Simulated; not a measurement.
**CH₂Si (triplet): PBE, BLYP, r2SCAN, B97M-V, PBE0, B3LYP over vertical spin and charge gaps, def2-QZVPP**

Aim: run CH₂Si (triplet) with these functionals over vertical spin and charge gaps, and hold them against the top wave-function level at the same points.

Method: def2-QZVPP, all electrons in the functionals; program: unnamed code, Gaussian basis.

Plan: PBE, BLYP, r2SCAN, B97M-V, PBE0, B3LYP, at charge 0, triplet; charge 0, singlet; charge 0, quintet; charge 1, doublet; charge 1, quartet.

2 further runs of the same task are left out: 2 set aside as unsound or not needed.

### 1 The geometry

The geometry is a PBE0/def2-TZVP stationary point (not a proven minimum).

4 atoms, charge 0, spin multiplicity 3.

Atoms are counted from 1 here; the program's logs count them from 0.

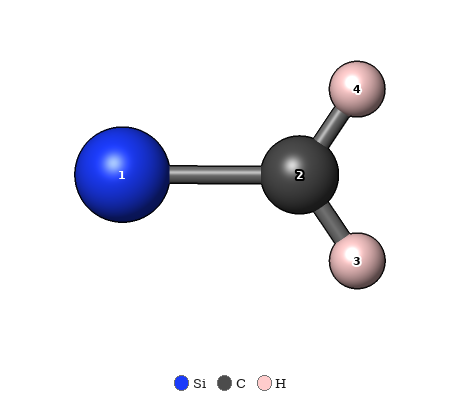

The geometry (silicon blue, carbon dark grey, hydrogen pink); atoms are numbered from 1 in the order of the file.

No dispersion term is added; B97M-V holds VV10 nonlocal correlation. B3LYP takes the VWN-RPA correlation.

The geometry shown and the zero of energy belong to the point charge 0, triplet. The yardstick, UCCSD(T), and other wave-function levels (R restricted, U unrestricted, valence and pair active spaces) come from earlier runs.

### 2 PBE, charge 0, triplet

in.yaml reads:

```yaml
crystal:
  periodic: [false, false, false]
  atoms:
    - {symbol: Si, position_ang: [0.000000, 0.000000, 0.650177]}
    - {symbol: C, position_ang: [0.000000, 0.000000, -1.214577]}
    - {symbol: H, position_ang: [0.000000, -0.906814, -1.821841]}
    - {symbol: H, position_ang: [0.000000, 0.906814, -1.821841]}
basis:
  gaussian: {orbitals: "def2-QZVPP.json"}
magnetization: {spin_polarized: true, initial_magnetization: 2}
hamiltonian: {xc: {name: PBE}}
output: {orbitals: {seedname: orbitals}}
```

The run is started by

```
dft run in.yaml --threads 2 --pin off --events-out ev --progress --plain --max-ram 15360MiB --backend cuda --devices 0, --max-vram 18GiB
```

The log of the run, cut to the lines that bear on the results:

```text
Functional definition: PBE
  name "PBE"
  cite "Perdew, Burke & Ernzerhof, Phys. Rev. Lett. 77, 3865 (1996) doi:10.1103/PhysRevLett.77.3865"
  parent pbe
[...]
652 factors; their error is unknown
[...]
mean field -8938.53105529 eV, -328.4849575280 hartree, gradient 1.9e-5 eV, S^2 2.009135; 11 other end points of the search recorded, 0 dependent functions left out
reference -8938.53109429 eV, -328.4849589610 hartree; 12, 10 occupied and 175, 177 virtual orbitals, 652 factors
Total energy: -8938.53109429 eV, -328.4849589610 hartree
```

Wall time 3.4 s (1 × H100 (card shared with other runs) with 2 threads of AMD EPYC 7R13, shared host); peak host memory 0.79 GiB.

From the report: ⟨S²⟩ of the determinant 2.009 (pure triplet: 2.00).

### 3 PBE, charge 0, singlet

Changes to in.yaml since step 2:

```diff
@@ -9,3 +9,3 @@
   gaussian: {orbitals: "def2-QZVPP.json"}
-magnetization: {spin_polarized: true, initial_magnetization: 2}
+magnetization: {spin_polarized: true, initial_magnetization: 0}
 hamiltonian: {xc: {name: PBE}}
```

Launched as before.

The log of the run, cut to the lines that bear on the results:

```text
Functional definition: PBE
  name "PBE"
  cite "Perdew, Burke & Ernzerhof, Phys. Rev. Lett. 77, 3865 (1996) doi:10.1103/PhysRevLett.77.3865"
  parent pbe
[...]
652 factors; their error is unknown
[...]
mean field -8939.84776444 eV, -328.5333456968 hartree, gradient 3.3e-5 eV, S^2 0.000000; 6 other end points of the search recorded, 0 dependent functions left out
reference -8939.84779994 eV, -328.5333470014 hartree; 11, 11 occupied and 176, 176 virtual orbitals, 652 factors
Total energy: -8939.84779994 eV, -328.5333470014 hartree
```

Wall time 1.8 s (1 × H100 (card shared with other runs) with 2 threads of AMD EPYC 7R13, shared host); peak host memory 0.79 GiB.

From the report: ⟨S²⟩ of the determinant 0.000 (pure singlet: 0.00).

From charge 0, triplet: -1.317 eV.

### 4 PBE, charge 0, quintet

Changes to in.yaml since step 3:

```diff
@@ -9,3 +9,3 @@
   gaussian: {orbitals: "def2-QZVPP.json"}
-magnetization: {spin_polarized: true, initial_magnetization: 0}
+magnetization: {spin_polarized: true, initial_magnetization: 4}
 hamiltonian: {xc: {name: PBE}}
```

The command is unchanged.

The log of the run, cut to the lines that bear on the results:

```text
Functional definition: PBE
  name "PBE"
  cite "Perdew, Burke & Ernzerhof, Phys. Rev. Lett. 77, 3865 (1996) doi:10.1103/PhysRevLett.77.3865"
  parent pbe
[...]
652 factors; their error is unknown
[...]
mean field -8935.84524177 eV, -328.3862557014 hartree, gradient 2.7e-5 eV, S^2 6.003863; 0 other end points of the search recorded, 0 dependent functions left out
reference -8935.84528182 eV, -328.3862571735 hartree; 13, 9 occupied and 174, 178 virtual orbitals, 652 factors
Total energy: -8935.84528182 eV, -328.3862571735 hartree
```

It took 1.3 s on 1 × H100 (card shared with other runs) with 2 threads of AMD EPYC 7R13, shared host; peak host memory 0.78 GiB.

From the report: ⟨S²⟩ of the determinant 6.004 (pure quintet: 6.00).

From charge 0, triplet: +2.686 eV.

### 5 PBE, charge 1, doublet

Changes to in.yaml since step 4:

```diff
@@ -9,3 +9,4 @@
   gaussian: {orbitals: "def2-QZVPP.json"}
-magnetization: {spin_polarized: true, initial_magnetization: 4}
+total_charge: 1
+magnetization: {spin_polarized: true, initial_magnetization: 1}
 hamiltonian: {xc: {name: PBE}}
```

Same command.

The log of the run, cut to the lines that bear on the results:

```text
Functional definition: PBE
  name "PBE"
  cite "Perdew, Burke & Ernzerhof, Phys. Rev. Lett. 77, 3865 (1996) doi:10.1103/PhysRevLett.77.3865"
  parent pbe
[...]
652 factors; their error is unknown
[...]
mean field -8931.36475127 eV, -328.2216007125 hartree, gradient 1.5e-5 eV, S^2 0.753672; 3 other end points of the search recorded, 0 dependent functions left out
reference -8931.36478948 eV, -328.2216021168 hartree; 11, 10 occupied and 176, 177 virtual orbitals, 652 factors
Total energy: -8931.36478948 eV, -328.2216021168 hartree
```

Run time: 2.8 s. Hardware: 1 × H100 (card shared with other runs) with 2 threads of AMD EPYC 7R13, shared host; peak host memory 0.78 GiB.

From the report: ⟨S²⟩ of the determinant 0.754 (pure doublet: 0.75).

From charge 0, triplet: +7.166 eV.

### 6 PBE, charge 1, quartet

Changes to in.yaml since step 5:

```diff
@@ -10,3 +10,3 @@
 total_charge: 1
-magnetization: {spin_polarized: true, initial_magnetization: 1}
+magnetization: {spin_polarized: true, initial_magnetization: 3}
 hamiltonian: {xc: {name: PBE}}
```

Launched as before.

The log of the run, cut to the lines that bear on the results:

```text
Functional definition: PBE
  name "PBE"
  cite "Perdew, Burke & Ernzerhof, Phys. Rev. Lett. 77, 3865 (1996) doi:10.1103/PhysRevLett.77.3865"
  parent pbe
[...]
652 factors; their error is unknown
[...]
mean field -8928.94358769 eV, -328.1326245923 hartree, gradient 1.9e-5 eV, S^2 3.752810; 5 other end points of the search recorded, 0 dependent functions left out
reference -8928.94363301 eV, -328.1326262576 hartree; 12, 9 occupied and 175, 178 virtual orbitals, 652 factors
Total energy: -8928.94363301 eV, -328.1326262576 hartree
```

Wall time 2.2 s (1 × H100 (card shared with other runs) with 2 threads of AMD EPYC 7R13, shared host); peak host memory 0.78 GiB.

From the report: ⟨S²⟩ of the determinant 3.753 (pure quartet: 3.75).

From charge 0, triplet: +9.587 eV.

### 7 BLYP, charge 0, triplet

Changes to in.yaml since step 6:

```diff
@@ -9,5 +9,3 @@
   gaussian: {orbitals: "def2-QZVPP.json"}
-total_charge: 1
-magnetization: {spin_polarized: true, initial_magnetization: 3}
-hamiltonian: {xc: {name: PBE}}
-output: {orbitals: {seedname: orbitals}}
+magnetization: {spin_polarized: true, initial_magnetization: 2}
+hamiltonian: {xc: {name: BLYP}}
```

Launched as before.

The log of the run, cut to the lines that bear on the results:

```text
Functional definition: BLYP
  name "BLYP"
  cite "Becke, Phys. Rev. A 38, 3098 (1988) doi:10.1103/PhysRevA.38.3098"
  cite "Lee, Yang & Parr, Phys. Rev. B 37, 785 (1988) doi:10.1103/PhysRevB.37.785"
[...]
652 factors; their error is unknown
[...]
mean field -8943.73669186 eV, -328.6762611434 hartree, gradient 1.5e-5 eV, S^2 2.006801; 11 other end points of the search recorded, 0 dependent functions left out
reference -8943.73696596 eV, -328.6762712163 hartree; 12, 10 occupied and 175, 177 virtual orbitals, 652 factors
Total energy: -8943.73696596 eV, -328.6762712163 hartree
```

Run time: 2.3 s. Hardware: 1 × H100 (card shared with other runs) with 2 threads of AMD EPYC 7R13, shared host; peak host memory 0.79 GiB.

From the report: ⟨S²⟩ of the determinant 2.007 (pure triplet: 2.00).

### 8 BLYP, charge 0, singlet

Changes to in.yaml since step 7:

```diff
@@ -9,3 +9,3 @@
   gaussian: {orbitals: "def2-QZVPP.json"}
-magnetization: {spin_polarized: true, initial_magnetization: 2}
+magnetization: {spin_polarized: true, initial_magnetization: 0}
 hamiltonian: {xc: {name: BLYP}}
```

Same command.

The log of the run, cut to the lines that bear on the results:

```text
Functional definition: BLYP
  name "BLYP"
  cite "Becke, Phys. Rev. A 38, 3098 (1988) doi:10.1103/PhysRevA.38.3098"
  cite "Lee, Yang & Parr, Phys. Rev. B 37, 785 (1988) doi:10.1103/PhysRevB.37.785"
[...]
652 factors; their error is unknown
[...]
mean field -8945.13183145 eV, -328.7275315776 hartree, gradient 4.4e-5 eV, S^2 0.000000; 4 other end points of the search recorded, 0 dependent functions left out
reference -8945.13210260 eV, -328.7275415421 hartree; 11, 11 occupied and 176, 176 virtual orbitals, 652 factors
Total energy: -8945.13210260 eV, -328.7275415421 hartree
```

Run time: 1.6 s. Hardware: 1 × H100 (card shared with other runs) with 2 threads of AMD EPYC 7R13, shared host; peak host memory 0.79 GiB.

From the report: ⟨S²⟩ of the determinant 0.000 (pure singlet: 0.00).

From charge 0, triplet: -1.395 eV.

### 9 BLYP, charge 0, quintet

Changes to in.yaml since step 8:

```diff
@@ -9,3 +9,3 @@
   gaussian: {orbitals: "def2-QZVPP.json"}
-magnetization: {spin_polarized: true, initial_magnetization: 0}
+magnetization: {spin_polarized: true, initial_magnetization: 4}
 hamiltonian: {xc: {name: BLYP}}
```

Launched as before.

The log of the run, cut to the lines that bear on the results:

```text
Functional definition: BLYP
  name "BLYP"
  cite "Becke, Phys. Rev. A 38, 3098 (1988) doi:10.1103/PhysRevA.38.3098"
  cite "Lee, Yang & Parr, Phys. Rev. B 37, 785 (1988) doi:10.1103/PhysRevB.37.785"
[...]
652 factors; their error is unknown
[...]
mean field -8940.73862294 eV, -328.5660841426 hartree, gradient 2.8e-5 eV, S^2 6.003448; 0 other end points of the search recorded, 0 dependent functions left out
reference -8940.73889345 eV, -328.5660940837 hartree; 13, 9 occupied and 174, 178 virtual orbitals, 652 factors
Total energy: -8940.73889345 eV, -328.5660940837 hartree
```

Run time: 1.4 s. Hardware: 1 × H100 (card shared with other runs) with 2 threads of AMD EPYC 7R13, shared host; peak host memory 0.78 GiB.

From the report: ⟨S²⟩ of the determinant 6.003 (pure quintet: 6.00).

From charge 0, triplet: +2.998 eV.

### 10 BLYP, charge 1, doublet

Changes to in.yaml since step 9:

```diff
@@ -9,3 +9,4 @@
   gaussian: {orbitals: "def2-QZVPP.json"}
-magnetization: {spin_polarized: true, initial_magnetization: 4}
+total_charge: 1
+magnetization: {spin_polarized: true, initial_magnetization: 1}
 hamiltonian: {xc: {name: BLYP}}
```

Same command.

The log of the run, cut to the lines that bear on the results:

```text
Functional definition: BLYP
  name "BLYP"
  cite "Becke, Phys. Rev. A 38, 3098 (1988) doi:10.1103/PhysRevA.38.3098"
  cite "Lee, Yang & Parr, Phys. Rev. B 37, 785 (1988) doi:10.1103/PhysRevB.37.785"
[...]
652 factors; their error is unknown
[...]
mean field -8936.79345023 eV, -328.4211017196 hartree, gradient 1.5e-5 eV, S^2 0.752791; 3 other end points of the search recorded, 0 dependent functions left out
reference -8936.79372366 eV, -328.4211117682 hartree; 11, 10 occupied and 176, 177 virtual orbitals, 652 factors
Total energy: -8936.79372366 eV, -328.4211117682 hartree
```

Wall time 4.8 s (1 × H100 (card shared with other runs) with 2 threads of AMD EPYC 7R13, shared host); peak host memory 0.79 GiB.

From the report: ⟨S²⟩ of the determinant 0.753 (pure doublet: 0.75).

From charge 0, triplet: +6.943 eV.

### 11 BLYP, charge 1, quartet

Changes to in.yaml since step 10:

```diff
@@ -10,3 +10,3 @@
 total_charge: 1
-magnetization: {spin_polarized: true, initial_magnetization: 1}
+magnetization: {spin_polarized: true, initial_magnetization: 3}
 hamiltonian: {xc: {name: BLYP}}
```

Same command.

The log of the run, cut to the lines that bear on the results:

```text
Functional definition: BLYP
  name "BLYP"
  cite "Becke, Phys. Rev. A 38, 3098 (1988) doi:10.1103/PhysRevA.38.3098"
  cite "Lee, Yang & Parr, Phys. Rev. B 37, 785 (1988) doi:10.1103/PhysRevB.37.785"
[...]
652 factors; their error is unknown
[...]
mean field -8934.15450904 eV, -328.3241224199 hartree, gradient 3.7e-5 eV, S^2 3.752717; 5 other end points of the search recorded, 0 dependent functions left out
reference -8934.15479046 eV, -328.3241327619 hartree; 12, 9 occupied and 175, 178 virtual orbitals, 652 factors
Total energy: -8934.15479046 eV, -328.3241327619 hartree
```

It took 1.6 s on 1 × H100 (card shared with other runs) with 2 threads of AMD EPYC 7R13, shared host; peak host memory 0.78 GiB.

From the report: ⟨S²⟩ of the determinant 3.753 (pure quartet: 3.75).

From charge 0, triplet: +9.582 eV.

### 12 r2SCAN, charge 0, triplet

Changes to in.yaml since step 11:

```diff
@@ -9,4 +9,3 @@
   gaussian: {orbitals: "def2-QZVPP.json"}
-total_charge: 1
-magnetization: {spin_polarized: true, initial_magnetization: 3}
-hamiltonian: {xc: {name: BLYP}}
+magnetization: {spin_polarized: true, initial_magnetization: 2}
+hamiltonian: {xc: {name: r2SCAN}}
```

Same command.

The log of the run, cut to the lines that bear on the results:

```text
Functional definition: r2SCAN
  name "r2SCAN"
  cite "Furness, Kaplan, Ning, Perdew & Sun, J. Phys. Chem. Lett. 11, 8208 (2020) doi:10.1021/acs.jpclett.0c02405"
  cite "Furness, Kaplan, Ning, Perdew & Sun, J. Phys. Chem. Lett. 11, 9248 (2020) doi:10.1021/acs.jpclett.0c03077"
  parent r2scan
[...]
652 factors; their error is unknown
[...]
mean field -8942.64098252 eV, -328.6359945677 hartree, gradient 1.3e-5 eV, S^2 2.018643; 8 other end points of the search recorded, 0 dependent functions left out
reference -8942.64099879 eV, -328.6359951656 hartree; 12, 10 occupied and 175, 177 virtual orbitals, 652 factors
Total energy: -8942.64099879 eV, -328.6359951656 hartree
```

Wall time 3.5 s (1 × H100 (card shared with other runs) with 2 threads of AMD EPYC 7R13, shared host); peak host memory 0.82 GiB.

From the report: ⟨S²⟩ of the determinant 2.019 (pure triplet: 2.00).

### 13 r2SCAN, charge 0, singlet

Changes to in.yaml since step 12:

```diff
@@ -9,3 +9,3 @@
   gaussian: {orbitals: "def2-QZVPP.json"}
-magnetization: {spin_polarized: true, initial_magnetization: 2}
+magnetization: {spin_polarized: true, initial_magnetization: 0}
 hamiltonian: {xc: {name: r2SCAN}}
```

Same command.

The log of the run, cut to the lines that bear on the results:

```text
Functional definition: r2SCAN
  name "r2SCAN"
  cite "Furness, Kaplan, Ning, Perdew & Sun, J. Phys. Chem. Lett. 11, 8208 (2020) doi:10.1021/acs.jpclett.0c02405"
  cite "Furness, Kaplan, Ning, Perdew & Sun, J. Phys. Chem. Lett. 11, 9248 (2020) doi:10.1021/acs.jpclett.0c03077"
  parent r2scan
[...]
652 factors; their error is unknown
[...]
mean field -8943.70955575 eV, -328.6752639096 hartree, gradient 2.5e-5 eV, S^2 0.000000; 6 other end points of the search recorded, 0 dependent functions left out
reference -8943.70957107 eV, -328.6752644727 hartree; 11, 11 occupied and 176, 176 virtual orbitals, 652 factors
Total energy: -8943.70957107 eV, -328.6752644727 hartree
```

Wall time 2.3 s (1 × H100 (card shared with other runs) with 2 threads of AMD EPYC 7R13, shared host); peak host memory 0.83 GiB.

From the report: ⟨S²⟩ of the determinant 0.000 (pure singlet: 0.00).

From charge 0, triplet: -1.069 eV.

### 14 r2SCAN, charge 0, quintet

Changes to in.yaml since step 13:

```diff
@@ -9,3 +9,3 @@
   gaussian: {orbitals: "def2-QZVPP.json"}
-magnetization: {spin_polarized: true, initial_magnetization: 0}
+magnetization: {spin_polarized: true, initial_magnetization: 4}
 hamiltonian: {xc: {name: r2SCAN}}
```

Same command.

The log of the run, cut to the lines that bear on the results:

```text
Functional definition: r2SCAN
  name "r2SCAN"
  cite "Furness, Kaplan, Ning, Perdew & Sun, J. Phys. Chem. Lett. 11, 8208 (2020) doi:10.1021/acs.jpclett.0c02405"
  cite "Furness, Kaplan, Ning, Perdew & Sun, J. Phys. Chem. Lett. 11, 9248 (2020) doi:10.1021/acs.jpclett.0c03077"
  parent r2scan
[...]
652 factors; their error is unknown
[...]
mean field -8940.24596049 eV, -328.5479791317 hartree, gradient 3.3e-5 eV, S^2 6.007437; 0 other end points of the search recorded, 0 dependent functions left out
reference -8940.24597705 eV, -328.5479797402 hartree; 13, 9 occupied and 174, 178 virtual orbitals, 652 factors
Total energy: -8940.24597705 eV, -328.5479797402 hartree
```

It took 1.7 s on 1 × H100 (card shared with other runs) with 2 threads of AMD EPYC 7R13, shared host; peak host memory 0.81 GiB.

From the report: ⟨S²⟩ of the determinant 6.007 (pure quintet: 6.00).

From charge 0, triplet: +2.395 eV.

### 15 r2SCAN, charge 1, doublet

Changes to in.yaml since step 14:

```diff
@@ -9,3 +9,4 @@
   gaussian: {orbitals: "def2-QZVPP.json"}
-magnetization: {spin_polarized: true, initial_magnetization: 4}
+total_charge: 1
+magnetization: {spin_polarized: true, initial_magnetization: 1}
 hamiltonian: {xc: {name: r2SCAN}}
```

Same command.

The log of the run, cut to the lines that bear on the results:

```text
Functional definition: r2SCAN
  name "r2SCAN"
  cite "Furness, Kaplan, Ning, Perdew & Sun, J. Phys. Chem. Lett. 11, 8208 (2020) doi:10.1021/acs.jpclett.0c02405"
  cite "Furness, Kaplan, Ning, Perdew & Sun, J. Phys. Chem. Lett. 11, 9248 (2020) doi:10.1021/acs.jpclett.0c03077"
  parent r2scan
[...]
652 factors; their error is unknown
[...]
mean field -8935.35139781 eV, -328.3681072707 hartree, gradient 3.3e-5 eV, S^2 0.756866; 4 other end points of the search recorded, 0 dependent functions left out
reference -8935.35141198 eV, -328.3681077914 hartree; 11, 10 occupied and 176, 177 virtual orbitals, 652 factors
Total energy: -8935.35141198 eV, -328.3681077914 hartree
```

Wall time 6 s (1 × H100 (card shared with other runs) with 2 threads of AMD EPYC 7R13, shared host); peak host memory 0.81 GiB.

From the report: ⟨S²⟩ of the determinant 0.757 (pure doublet: 0.75).

From charge 0, triplet: +7.290 eV.

### 16 r2SCAN, charge 1, quartet

Changes to in.yaml since step 15:

```diff
@@ -10,3 +10,3 @@
 total_charge: 1
-magnetization: {spin_polarized: true, initial_magnetization: 1}
+magnetization: {spin_polarized: true, initial_magnetization: 3}
 hamiltonian: {xc: {name: r2SCAN}}
```

Launched as before.

The log of the run, cut to the lines that bear on the results:

```text
Functional definition: r2SCAN
  name "r2SCAN"
  cite "Furness, Kaplan, Ning, Perdew & Sun, J. Phys. Chem. Lett. 11, 8208 (2020) doi:10.1021/acs.jpclett.0c02405"
  cite "Furness, Kaplan, Ning, Perdew & Sun, J. Phys. Chem. Lett. 11, 9248 (2020) doi:10.1021/acs.jpclett.0c03077"
  parent r2scan
[...]
652 factors; their error is unknown
[...]
mean field -8933.13139893 eV, -328.2865238168 hartree, gradient 5.0e-5 eV, S^2 3.755688; 5 other end points of the search recorded, 0 dependent functions left out
reference -8933.13141570 eV, -328.2865244331 hartree; 12, 9 occupied and 175, 178 virtual orbitals, 652 factors
Total energy: -8933.13141570 eV, -328.2865244331 hartree
```

It took 2.3 s on 1 × H100 (card shared with other runs) with 2 threads of AMD EPYC 7R13, shared host; peak host memory 0.81 GiB.

From the report: ⟨S²⟩ of the determinant 3.756 (pure quartet: 3.75).

From charge 0, triplet: +9.510 eV.

### 17 B97M-V, charge 0, triplet

Changes to in.yaml since step 16:

```diff
@@ -9,4 +9,3 @@
   gaussian: {orbitals: "def2-QZVPP.json"}
-total_charge: 1
-magnetization: {spin_polarized: true, initial_magnetization: 3}
-hamiltonian: {xc: {name: r2SCAN}}
+magnetization: {spin_polarized: true, initial_magnetization: 2}
+hamiltonian: {xc: {name: B97M-V}}
```

The command is unchanged.

The log of the run, cut to the lines that bear on the results:

```text
Functional definition: B97M-V
  name "B97M-V"
  cite "Mardirossian & Head-Gordon, J. Chem. Phys. 142, 074111 (2015) doi:10.1063/1.4907719"
  cite "Becke, J. Chem. Phys. 107, 8554 (1997) doi:10.1063/1.475007"
  cite "Vydrov & Van Voorhis, J. Chem. Phys. 133, 244103 (2010) doi:10.1063/1.3521275"
  # Of w^i u^j: cxij and so on, Table III.
[...]
  gx(w, u) = cx00 + cx01*u + cx02*u^2 + (cx10 + cx11*u)*w
[...]
  gos(w, u) = cos00 + cos01*u + cos03*u^3 + cos10*w + cos32*w^3*u^2
[...]
      + integral(e_c_pw_mod_opposite_spin*gos(b97_w_opposite, b97_u_opposite)) + vv10(b, c)
652 factors; their error is unknown
[...]
mean field -8942.02185322 eV, -328.6132419859 hartree, gradient 6.0e-5 eV, S^2 2.009417; 11 other end points of the search recorded, 0 dependent functions left out
reference -8942.02191016 eV, -328.6132440783 hartree; 12, 10 occupied and 175, 177 virtual orbitals, 652 factors
Total energy: -8942.02191016 eV, -328.6132440783 hartree
```

It took 4.3 s on 1 × H100 (card shared with other runs) with 2 threads of AMD EPYC 7R13, shared host; peak host memory 0.86 GiB.

From the report: ⟨S²⟩ of the determinant 2.009 (pure triplet: 2.00).

### 18 B97M-V, charge 0, singlet

Changes to in.yaml since step 17:

```diff
@@ -9,3 +9,3 @@
   gaussian: {orbitals: "def2-QZVPP.json"}
-magnetization: {spin_polarized: true, initial_magnetization: 2}
+magnetization: {spin_polarized: true, initial_magnetization: 0}
 hamiltonian: {xc: {name: B97M-V}}
```

The command is unchanged.

The log of the run, cut to the lines that bear on the results:

```text
Functional definition: B97M-V
  name "B97M-V"
  cite "Mardirossian & Head-Gordon, J. Chem. Phys. 142, 074111 (2015) doi:10.1063/1.4907719"
  cite "Becke, J. Chem. Phys. 107, 8554 (1997) doi:10.1063/1.475007"
  cite "Vydrov & Van Voorhis, J. Chem. Phys. 133, 244103 (2010) doi:10.1063/1.3521275"
  # Of w^i u^j: cxij and so on, Table III.
[...]
  gx(w, u) = cx00 + cx01*u + cx02*u^2 + (cx10 + cx11*u)*w
[...]
  gos(w, u) = cos00 + cos01*u + cos03*u^3 + cos10*w + cos32*w^3*u^2
[...]
      + integral(e_c_pw_mod_opposite_spin*gos(b97_w_opposite, b97_u_opposite)) + vv10(b, c)
652 factors; their error is unknown
[...]
mean field -8943.27555291 eV, -328.6593145994 hartree, gradient 3.0e-5 eV, S^2 0.000000; 5 other end points of the search recorded, 0 dependent functions left out
reference -8943.27560565 eV, -328.6593165379 hartree; 11, 11 occupied and 176, 176 virtual orbitals, 652 factors
Total energy: -8943.27560565 eV, -328.6593165379 hartree
```

Wall time 2.5 s (1 × H100 (card shared with other runs) with 2 threads of AMD EPYC 7R13, shared host); peak host memory 0.86 GiB.

From the report: ⟨S²⟩ of the determinant 0.000 (pure singlet: 0.00).

From charge 0, triplet: -1.254 eV.

(Part 1 of 2 ends here.)
